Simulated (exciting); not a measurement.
Consider ZrO2 (Cubic zirconia), space group Fm-3m.

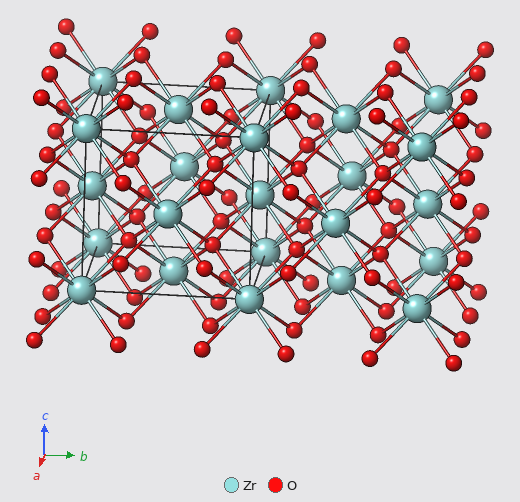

The structure (zirconium light teal, oxygen red). 1×2×1 conventional cells are drawn. Some periodic images of atoms are drawn too.

```
Zr O
1.0
     0.00000    2.53500    2.53500
     2.53500    0.00000    2.53500
     2.53500    2.53500    0.00000
Zr O
1 2
Direct
  0.00000 0.00000 0.00000
  0.75000 0.75000 0.75000
  0.25000 0.25000 0.25000
```

Absorber: atom 2, with 4 Zr at 2.20 Å (tetrahedral, site symmetry -43m). Method: exciting, all-electron LAPW+lo, PBE, exchange and screened direct term (singlet BSE), 5×5×5 shifted k points, 19 conduction bands, |G+q| up to 3 bohr⁻¹, full RPA screening with nempty = 39, Lorentzian half width 0.45 eV.

The database entry behind the starting cell differs from later determinations by our own check (about 0.5 % short), so it need not match the best structure at ambient conditions.

Predict the O K near-edge structure at this level.

Bound core exciton? Yes on this mesh: the first bright state (over 5 % of the brightest) lies at -0.51 eV from the Kohn–Sham onset and at -0.60 eV from the lowest bare transition of its own mesh. Maxima (height): -0.5 eV (0.80), 2.4 eV (1.00), 5.6 eV (0.29), 10.0 eV (0.45), 12.4 eV (0.41) and 22.1 eV (0.33).

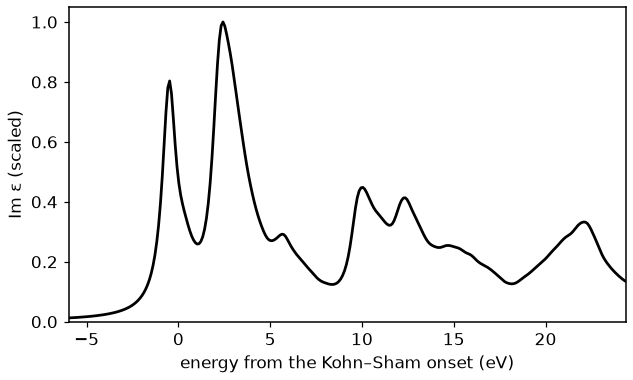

Energy from the Kohn–Sham onset, core level to the lowest empty state found on the meshes used; Im ε in relative units.

Binding energies aren't converged on 125 k points. Exchange and the short-range direct term aren't converged in the kernel cutoff. The zero comes from the unshifted 5×5×5 ground-state mesh; it is exact only where the band minimum lies on that mesh. The structure is a published determination, not relaxed.

Wall times in the study that this comes from, which may hold more runs than are used here (exciting, PBE, LAPW, ZrO2, 3 atoms, k-mesh 5×5×5), on shared hosts:

| run | empty bands | hardware | runs | wall time |
| --- | --- | --- | --- | --- |
| SCF | – | 4 MPI ranks of Arm Neoverse V1 | 2 | 20 to 26 s each |
| core-level BSE | 19 | 4 MPI ranks of Arm Neoverse V1 | 2 | 12 to 16 min each |
| independent-particle core spectrum, from stored matrix elements | 19 | 4 threads of Arm Neoverse V1 | 1 | 1.5 s |
| core-level BSE without the direct term, from stored matrix elements | 19 | 4 threads of Arm Neoverse V1 | 1 | 52 s |
| core-level BSE without exchange, from stored matrix elements | 19 | 4 threads of Arm Neoverse V1 | 1 | 52 s |

Each time is that of one step. Some steps read the files of earlier runs, which need not all be listed here.

[Banner, clock and machine lines of the logs are left out without a mark of their own.]

[Logs are printed without paths, hosts, clocks, repeated set-up lines and the standing remarks that a program may print on its own settings, such as how far it seeks lower states.]

[Hosts, paths, dates, database ids (printed as entryN), source tags and the programs' standing remarks are cut or masked in the printed files.]
